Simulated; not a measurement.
# Structure of Zr₄Al₃

Zr₄Al₃ in the hexagonal space group P6/mmm, with a = 5.443 Å and c = 5.388 Å. This is the relaxed structure, by r²SCAN.

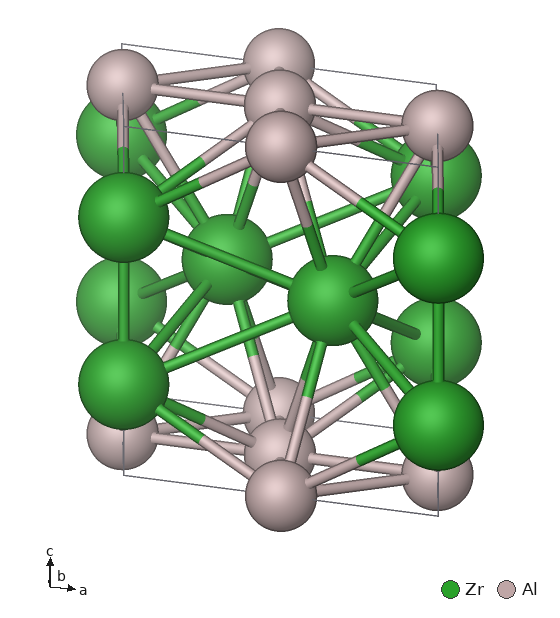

Of the 4 Zr atoms in the cell, 2 have two Zr neighbours, one at 2.58 Å and one at 2.81 Å, in a straight line. The other 2 have nine Zr and six Al neighbours, nine at 3.12–3.14 Å and six at 3.40 Å. Each Al has eight Zr and four Al neighbours, four at 2.72 Å and eight at 3.06–3.12 Å, at the corners of a distorted icosahedron.

With 1 formula unit in a cell of 138.2 Å³ the density is 5.36 g/cm³. Whether Zr₄Al₃ takes this structure at room conditions isn't tested here.

Measured cost: 25 s on 4 threads of Arm Neoverse V1, shared host (cell relaxation, r2SCAN, Zr4Al3, 7 atoms, k-mesh 8×8×7, cutoff 500 eV).
